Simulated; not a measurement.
**Single-point calculation of Ti6Al6H**

The run: single-point calculation of Ti6Al6H (slab, 13 atoms in the cell). Method and program: DFT, PBE, plane waves, PAW, PAW set soft_1, no spin polarisation.

The structure derives from an entry of the Crystallography Open Database.

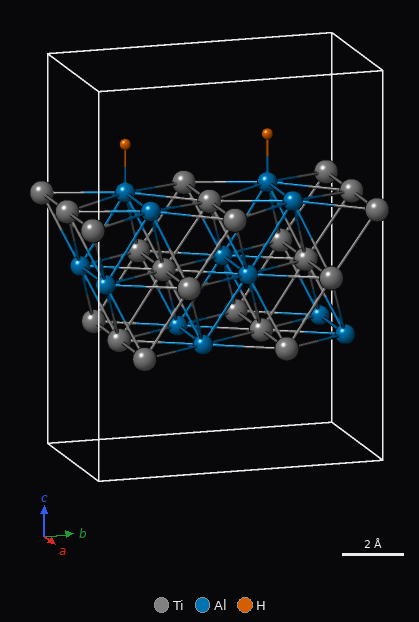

Figure 1. The structure (ball-and-stick view of the 1 × 2 repeat of the cell, with the vacuum cut short, seen slightly off an axis). An atom can appear more than once, as a periodic image.

## Input file
```yaml
crystal:
  lattice:
    - [5.6437148484, 0.0, 0.0]
    - [0.0, 4.9580382202, 0.0]
    - [0.0, 0.0, 20.1871503857]
  atoms:
    - { symbol: Ti, position: [0.0, 0.32392942, 0.1981458464] }
    - { symbol: Ti, position: [0.5, 0.32392942, 0.1981458464] }
    - { symbol: Al, position: [0.25, 0.82392942, 0.1981458464] }
    - { symbol: Al, position: [0.75, 0.82392942, 0.1981458464] }
    - { symbol: Ti, position: [0.0, 0.6376472275, 0.3123548612] }
    - { symbol: Ti, position: [0.5, 0.6376472275, 0.3123548612] }
    - { symbol: Al, position: [0.25, 0.1401678759, 0.3113266788] }
    - { symbol: Al, position: [0.75, 0.1401678759, 0.3113266788] }
    - { symbol: Ti, position: [0.0, 0.9594831277, 0.4225709844] }
    - { symbol: Ti, position: [0.5, 0.9594831277, 0.4225709844] }
    - { symbol: Al, position: [0.25, 0.4565330429, 0.4303306915] }
    - { symbol: Al, position: [0.75, 0.4565330429, 0.4303306915] }
    - { symbol: H, position: [0.25, 0.4565330429, 0.5119473999] }
basis:
  ecutwfc: "350 eV"
  xc_grid: 3
kpoints:
  mp_grid: { grid: [5, 6, 1] }
hamiltonian:
  xc: pbe
  pseudopotentials: { kind: paw, paw: { folder: soft_1 } }
scf:
  occupations: { method: gaussian, width: 0.1 }
output:
  forces: true
  eigenvalues: true
efield:
  axis: 3
  dipole_correction: true
  ramp_width: 0.04
```

Run on 4 threads of Arm Neoverse V2, 24 GiB of memory available, shared host.

Run as:
```bash
dft run input.yaml --threads 4 --pin off --max-ram 12288MiB --backend cpu --events-out ev --progress --plain --runs-dir out
```

## The program's output
```
Warning: basis.ecutwfc = 350 eV is below the records' recommended 420 eV, and the density's cutoff is lower with it unless basis.ecutrho_ratio is high enough to keep the records' density cutoff: compare with a run at a higher cutoff
Engine: dft, aarch64-unknown-linux-gnu
Pseudopotentials: kind: paw
Pseudopotential: Ti, paw, valence charge 12, recommended cutoff 420 eV (normal), [file]
Pseudopotential: Al, paw, valence charge 3, recommended cutoff 420 eV (normal), [file]
Pseudopotential: H, paw, valence charge 1, recommended cutoff 420 eV (normal), [file]
Functional definition: PBE
  parameter kappa = 0.804
  parameter beta = 0.06672455060314922
  exchange = pbe_x(kappa = kappa, mu = beta*pi^2/3)
  correlation = pbe_c(beta = beta)
Crystal: 13 atoms, lattice volume = 564.872 Å³
Basis set: ecut = 350 eV, 8443 PW (Γ), exchange–correlation on 108×96×375 points (27 copies of the dense FFT grid, shifted against one another)
Bands: 59, of which v1, the nominal top of the filled ones, is band 46 counted from 1 (45 counted from 0)
Symmetry: 2 space group operations
Space group: Pm (ITA 6), of the structure as read, at distance tolerance 8.3e-5 Å
k-points: 12 of 30 (time reversal used)
Non-local potential: Ti, projectors of the file, l = 0: 3, l = 1: 2, l = 2: 3, l = 3: 1
Non-local potential: Al, projectors of the file, l = 0: 2, l = 1: 2, l = 2: 1
Non-local potential: H, projectors of the file, l = 0: 2, l = 1: 1
PAW form: soft (Blöchl's): semilocal exchange-correlation on the pseudo side does not see the compensation charge
PAW one-centre angular grid: Ti, 590 points (default); XC on 64 Gauss nodes
PAW one-centre angular grid: Al, 110 points (default); XC on 64 Gauss nodes
PAW one-centre angular grid: H, 110 points (default); XC on 64 Gauss nodes
Initial density: superposition of atomic densities (neutral atoms: chi_scale 0, normalization atom)
Initial wavefunctions: pseudopotential atomic-orbital guess
Functional: x = pbe(κ = 0.804, μ = 0.2195149727645171), c = pbe(β = 0.06672455060314922)
SCF iter   1: F=—  HF=-18243.109218 eV  |F-HF|=—  |Δ(HF+E_count)|=         —  Δρ=3.91e-2  dr2=5.00e1  ethr=3.10e-3  p=0.000 e·Å  D=1.10e-6 V/Å  ΔV_dip=-0.00 eV  dr2_dipole=1.53e-1  V_vac-E_F(+/−)=7.60/7.60 eV  ⟨swp⟩=8.6  Hψ=3571  notcnv=0
efield: sawtooth ramp at fractional position 0.8350 (placed from the atoms, in the widest stretch of the axis that holds none; the zero of the levels goes with the place), width 0.0400; the density the first Hamiltonian is built on has a dipole p = 0.000 e·Å; the dipole correction subtracts the counter field D = 1.10e-6 V/Å, which shifts the + side's vacuum level by -0.00 eV against the − side's; the planar-averaged density in the ramp window peaks in size at 2.5e-6 e/Å³
preconditioner: auto → LDOS  [metal: Δε(μ)=0.010 eV  Ē_g=3.952 eV  σ=0.100 eV  W_gap=0.06  n_scr=84 (ndim 8)  ℏωp=10.2 eV  f_vac=0.520  D(μ)=12.28/eV (n_scr^D=80)  β→1.0]
SCF iter   2: F=—  HF=-18238.235155 eV  |F-HF|=—  |Δ(HF+E_count)|=    4.87e0  Δρ=3.17e-2  dr2=1.74e1  ethr=3.10e-3  p=-0.009 e·Å  D=-2.76e-3 V/Å  ΔV_dip=0.06 eV  dr2_dipole=7.27e-1  V_vac-E_F(+/−)=4.19/4.14 eV  ⟨swp⟩=4.2  Hψ=1857  notcnv=0  defer=52
SCF iter   3: F=—  HF=-18237.268279 eV  |F-HF|=—  |Δ(HF+E_count)|=   9.67e-1  Δρ=7.07e-3  dr2=1.18e0  ethr=3.10e-3  p=-0.010 e·Å  D=-3.27e-3 V/Å  ΔV_dip=0.07 eV  dr2_dipole=3.42e-2  V_vac-E_F(+/−)=5.05/4.99 eV  ⟨swp⟩=3.2  Hψ=1426  notcnv=0  defer=52
SCF iter   4: F=—  HF=-18237.136111 eV  |F-HF|=—  |Δ(HF+E_count)|=   1.32e-1  Δρ=2.15e-3  dr2=3.58e-2  ethr=1.29e-3  p=-0.031 e·Å  D=-9.93e-3 V/Å  ΔV_dip=0.20 eV  dr2_dipole=3.80e-4  V_vac-E_F(+/−)=4.59/4.39 eV  ⟨swp⟩=2.3  Hψ=1029  notcnv=0  defer=52
SCF iter   5: F=—  HF=-18237.134415 eV  |F-HF|=—  |Δ(HF+E_count)|=   1.70e-3  Δρ=1.46e-3  dr2=2.13e-2  ethr=3.94e-5  p=-0.034 e·Å  D=-1.09e-2 V/Å  ΔV_dip=0.22 eV  dr2_dipole=4.10e-5  V_vac-E_F(+/−)=4.49/4.27 eV  ⟨swp⟩=3.7  Hψ=1634  notcnv=0  defer=52
SCF iter   6: F=—  HF=-18237.133585 eV  |F-HF|=—  |Δ(HF+E_count)|=   8.30e-4  Δρ=3.25e-4  dr2=1.54e-3  ethr=2.34e-5  p=-0.035 e·Å  D=-1.13e-2 V/Å  ΔV_dip=0.23 eV  dr2_dipole=2.36e-4  V_vac-E_F(+/−)=4.45/4.22 eV  ⟨swp⟩=2.2  Hψ=772  notcnv=0  defer=52
SCF iter   7: F=—  HF=-18237.134081 eV  |F-HF|=—  |Δ(HF+E_count)|=   4.96e-4  Δρ=1.38e-4  dr2=2.07e-4  ethr=1.69e-6  p=-0.034 e·Å  D=-1.09e-2 V/Å  ΔV_dip=0.22 eV  dr2_dipole=1.91e-5  V_vac-E_F(+/−)=4.42/4.20 eV  ⟨swp⟩=2.0  Hψ=845  notcnv=0  defer=52
SCF iter   8: F=—  HF=-18237.134100 eV  |F-HF|=—  |Δ(HF+E_count)|=   1.86e-5  Δρ=5.46e-5  dr2=4.92e-5  ethr=2.27e-7  p=-0.034 e·Å  D=-1.08e-2 V/Å  ΔV_dip=0.22 eV  dr2_dipole=7.29e-7  V_vac-E_F(+/−)=4.41/4.19 eV  ⟨swp⟩=2.0  Hψ=902  notcnv=0  defer=52
SCF iter   9: F=—  HF=-18237.134131 eV  |F-HF|=—  |Δ(HF+E_count)|=   3.15e-5  Δρ=1.23e-5  dr2=1.45e-6  ethr=5.41e-8  p=-0.034 e·Å  D=-1.08e-2 V/Å  ΔV_dip=0.22 eV  dr2_dipole=5.54e-8  V_vac-E_F(+/−)=4.41/4.19 eV  ⟨swp⟩=2.1  Hψ=879  notcnv=0  defer=52
SCF iter  10: F=—  HF=-18237.134133 eV  |F-HF|=—  |Δ(HF+E_count)|=   1.42e-6  Δρ=6.14e-6  dr2=3.27e-7  ethr=1.59e-9  p=-0.033 e·Å  D=-1.07e-2 V/Å  ΔV_dip=0.22 eV  dr2_dipole=2.00e-9  V_vac-E_F(+/−)=4.41/4.19 eV  ⟨swp⟩=3.4  Hψ=1448  notcnv=0  defer=52
SCF iter  11: F=-18237.134133 eV  HF=-18237.134133 eV  |F-HF|=4.28e-8  |Δ(HF+E_count)|=   1.67e-7  Δρ=1.92e-6  dr2=7.89e-8  ethr=1.10e-10  p=-0.033 e·Å  D=-1.07e-2 V/Å  ΔV_dip=0.22 eV  dr2_dipole=5.97e-9  V_vac-E_F(+/−)=4.41/4.19 eV  ⟨swp⟩=18.7  Hψ=3749  notcnv=0
SCF 1 converged in 11 iterations: F = -18237.134133 eV  dr2 = 7.89e-8
  greatest PAW one-centre occupation: 0.999 electrons in one spin orbital (limit 2), on the Ti atom at site 1 (counted from 0), in its partial waves of l = 0
```

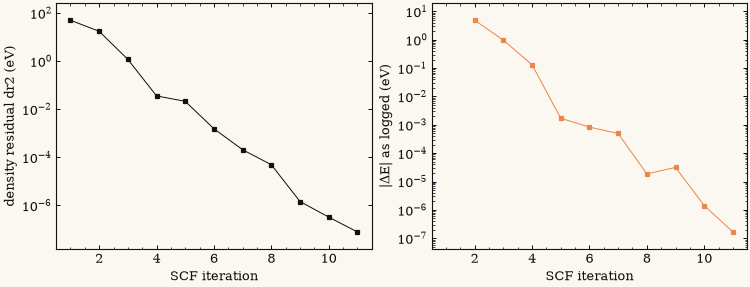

Figure 2. Convergence of the self-consistent field: density residual dr2 and size of the energy change against the SCF iteration. The residual falls at every step.

```
SCF converged after 11 iterations
Free energy (F): -18237.134133 eV
Harris-Foulkes:  -18237.134133 eV  (|F-HF|=4.28e-8)
Internal energy: -18237.053537 eV  (E = F + TS)
E sigma→0 (E₀):  -18237.093835 eV
Entropy (-TS):   -0.080595 eV (-6.200 meV/atom)
Fermi energy:    1.092557 eV
Dipole field:    D = -0.010763 V/Å  (p = -0.033599 e·Å, saw-weighted, corrected)
Work function:   Φ+ = 4.4087 eV   Φ− = 4.1914 eV
Levels:          The Fermi level and band energies are counted from a zero that moves with the ramp; work functions are not
--- Per-component energies (eV) ---
  E_band       = -1879.834976
  E_kinetic    = 1828.876186
  E_local      = -46849.365440  (includes V_loc(G=0)·N_el)
  E_nonlocal   = 430.719302
  E_hartree    = 22414.327577
  E_xc         = -926.009178
  E_vxc        = -1051.029242  (∫ρ·V_xc dr)
  E_paw        = -9072.417478  (= ΣΔE_a)
  E_vpaw       = -1066.846219  (= ΣTr[D̂ρ^β])
  E_aug_tail   = -0.003003  (compensation charges beyond the density's cutoff)
  E_efield     = 0.000181  (sawtooth field / dipole correction)
  E_vefield    = -0.817637  (∫n·V_field dr)
  E_ewald      = 13936.818315
  E_smearing   = -0.080595  (= −TS)
  E_closure    = 0.000000  (closes the sum)
  Σ components = -18237.134133   (vs F -18237.134133, Δ=0.00e0)
--- Forces (eV/Å), atoms counted from 1 ---
  atom   1  Ti    -0.00412757    -0.01707084     0.35314444
  atom   2  Ti     0.00412757    -0.01707084     0.35314444
  atom   3  Al    -0.00000000     0.04271090    -0.32625533
  atom   4  Al    -0.00000000     0.05366778    -0.31357540
  atom   5  Ti     0.04008062    -0.02970268     0.27780679
  atom   6  Ti    -0.04008062    -0.02970268     0.27780679
  atom   7  Al    -0.00000000    -0.07886807    -0.06052464
  atom   8  Al    -0.00000000    -0.01891461    -0.03972314
  atom   9  Ti    -0.42183735    -0.01840699    -0.07475927
  atom  10  Ti     0.42183735    -0.01840699    -0.07475927
  atom  11  Al    -0.00000000     0.10018468    -0.18327016
  atom  12  Al    -0.00000000    -0.01562613    -0.18910492
  atom  13  H      0.00000000     0.04722041     0.00020498
  max |Σ_I F_I| component: 1.35e-4 eV/Å
--- Band table (eV; the first three rows and the last of 12) ---
  k-point 0: bands = ["-55.7979", "-55.7677", "-55.7416", "-55.7109", "-55.3919", "-55.3343", "-32.2511", "-32.2206", "-32.1958", "-32.1585", "-32.1324", "-32.1271", "-32.0915", "-32.0364", "-32.0358", "-31.9818", "-31.8356", "-31.8113", "-31.7548", "-31.6759", "-31.6737", "-31.5504", "-31.5022", "-31.3702", "-7.3942", "-6.0018", "-4.4647", "-3.2288", "-2.8796", "-2.6023", "-2.0002", "-1.5641", "-1.2411", "-1.0868", "-1.0541", "-1.0344", "-0.6876", "-0.5572", "-0.5059", "-0.3709", "0.1246", "0.2978", "0.4911", "0.6626", "0.7937", "0.9683", "1.1027", "1.2499", "1.9397", "2.0856", "2.1243", "2.3201", "2.5531", "2.6045", "2.7991", "2.9289", "3.0174", "3.0687", "3.1808"]
  k-point 1: bands = ["-55.7979", "-55.7676", "-55.7416", "-55.7109", "-55.3919", "-55.3343", "-32.2515", "-32.2205", "-32.1960", "-32.1585", "-32.1323", "-32.1271", "-32.0921", "-32.0368", "-32.0361", "-31.9820", "-31.8356", "-31.8111", "-31.7546", "-31.6759", "-31.6737", "-31.5504", "-31.5022", "-31.3702", "-7.2325", "-5.8851", "-4.4324", "-3.2953", "-2.7247", "-2.7088", "-2.2500", "-1.8940", "-1.4583", "-1.4330", "-1.2155", "-0.8899", "-0.5556", "-0.3818", "-0.2065", "-0.0317", "0.2327", "0.3361", "0.5043", "0.6416", "0.7613", "1.0145", "1.0704", "1.3696", "1.7999", "1.9681", "1.9722", "2.2284", "2.5395", "2.5665", "2.6488", "2.9018", "2.9199", "3.1036", "3.2009"]
  k-point 2: bands = ["-55.7978", "-55.7676", "-55.7416", "-55.7108", "-55.3919", "-55.3343", "-32.2522", "-32.2202", "-32.1963", "-32.1585", "-32.1320", "-32.1271", "-32.0935", "-32.0376", "-32.0368", "-31.9823", "-31.8355", "-31.8109", "-31.7542", "-31.6758", "-31.6737", "-31.5503", "-31.5021", "-31.3702", "-6.7913", "-5.6812", "-4.4847", "-3.4337", "-3.1440", "-2.6288", "-2.2797", "-2.2499", "-1.8901", "-1.4961", "-1.2086", "-0.6352", "-0.4677", "-0.4655", "-0.1162", "0.2660", "0.4076", "0.5270", "0.7072", "0.7464", "0.8180", "1.0622", "1.2798", "1.5048", "1.5707", "1.6323", "1.7560", "2.0679", "2.0701", "2.2057", "2.2715", "2.6962", "2.8908", "2.9002", "3.0132"]
  k-point 11: bands = ["-55.7785", "-55.7611", "-55.7481", "-55.7305", "-55.3721", "-55.3543", "-32.2329", "-32.2157", "-32.1959", "-32.1779", "-32.0759", "-32.0575", "-32.0191", "-32.0019", "-31.9773", "-31.9749", "-31.8368", "-31.8342", "-31.7916", "-31.7738", "-31.6776", "-31.5365", "-31.5333", "-31.5161", "-5.7776", "-5.1786", "-4.9959", "-4.3496", "-3.8456", "-3.1398", "-2.6388", "-2.0341", "-1.7415", "-1.0729", "-0.7765", "-0.3771", "-0.1245", "0.1268", "0.1649", "0.3830", "0.4804", "0.7620", "0.8778", "1.0283", "1.1104", "1.1780", "1.2681", "1.2761", "1.4917", "1.5350", "1.5920", "1.7617", "1.8110", "1.8550", "1.9388", "2.1115", "2.1795", "2.4146", "2.5999"]
```

## Results in brief

```json
{"quantity": "outcome", "value": "converged"}
{"quantity": "electrons treated", "value": "91"}
{"quantity": "free energy", "value": "−18237.1341 eV"}
{"quantity": "Fermi energy", "value": "1.093 eV"}
{"quantity": "gap on the k-point mesh", "value": "none (metallic)"}
{"quantity": "largest force (length of the vector)", "value": "0.429 eV/Å"}
{"quantity": "wall time", "value": "9 s (CPU time 34 s)"}
{"quantity": "peak memory", "value": "0.98 GiB"}
```

## Notes

Settings chosen away from the usual ones: basis.xc_grid set to 3; basis.ecutwfc set to 350 eV (from 420). These settings are looser than, or depart from, a standard set-up, so the numbers are not reference values for this system. Warnings of the run: the cutoff is below the recommended one.
